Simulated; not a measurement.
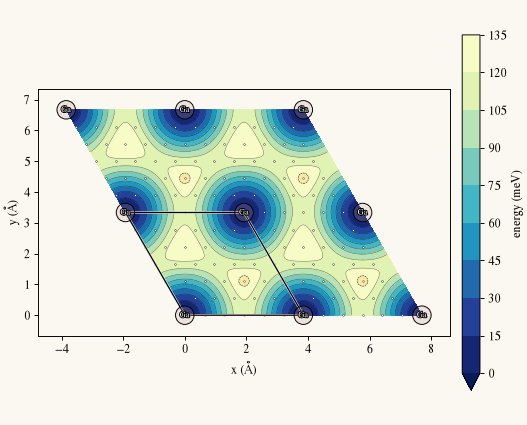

Cu on a GaP(111) slab cut from the F-43m phase, its upper half relaxed before the scan (4 atoms of substrate and one adsorbate in a 1 × 1 cell). Cu is moved over the surface cell at a fixed height above a rigid substrate; the origin of the map has the adsorbate above Ga4; the height is held at 3.30 Å. Places are given modulo a cell vector. The map is drawn in real space over the plane of the surface. The grid has 6 × 6 points; 10 points were computed and 26 follow by symmetry. All energies are given in meV relative to the lowest grid point. With one adsorbate in each 1 × 1 cell, its nearest image is 3.9 Å away, so neighbouring adsorbates interact. At a fixed height the lowest place need not be the adsorption site. Computed with DFT PBE+D3(BJ), scalar-relativistic, plane waves, PAW. Settings: cutoff 420 eV, k-mesh 9×9×1, gaussian smearing 0.05 eV, spin-polarised.

Drawn: filled contours, dots at the grid points, labelled circles for the atoms of the top layer and small ones for the second layer, the outline of one cell of the 2 × 2 shown. Between grid points the surface is interpolated.

The lowest grid point is at the top site over a surface Ga atom, (0/6, 0/6) of the cell vectors. It is the only kind of minimum in the scanned range. The highest grid point, a threefold hollow, (2/6, 4/6) of the cell vectors, lies 132 meV above the lowest. On the interpolated surface the easiest way out of the lowest well to its copy in the next cell or period passes a barrier of about 116 meV. At the lowest point the adsorbate has 1 Ga at 3.30 Å as nearest neighbours, at the highest 3 Ga at 3.98 Å.

The scan is repeated with another setting: the height is held at 2.50 Å; all else is set up alike.

Question: What will the new map look like?

Answer: The lowest place stays at the top site over a surface Ga atom, (0/6, 0/6) of the cell vectors. The span from the lowest to the highest grid point grows from 132 to 261 meV. The easiest pass out of the lowest well goes from about 116 to about 220 meV on the interpolated surfaces. In the new map: at the lowest point the adsorbate has 1 Ga at 2.50 Å as nearest neighbours, at the highest 3 Ga at 3.35 Å.

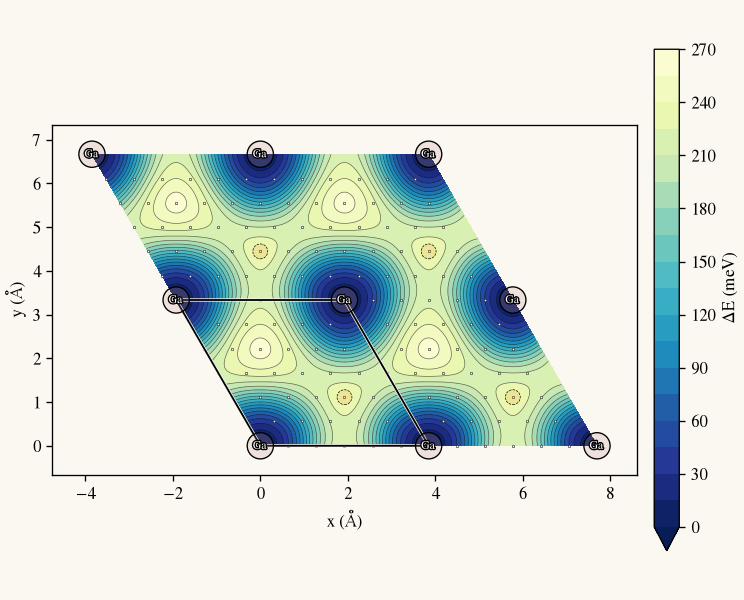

The map after the change, on a colour scale of its own. The picture shows filled contours, dots at the grid points, labelled circles for the atoms of the top layer and small ones for the second layer, the outline of one cell of the 2 × 2 shown. Between grid points the surface is interpolated.

Run times: of two timed runs behind this (inputs of 5 atoms), the shorter needed 8.3 min of wall time and the longer 9.7 min, on one thread of Intel Xeon 6975P-C (Granite Rapids). Launch command: `dft run input.yaml --threads 1 --pin off --max-ram 3072MiB --backend cpu --events-out ev --progress --plain --runs-dir out`. The hosts were shared with other jobs. The program was a development build.
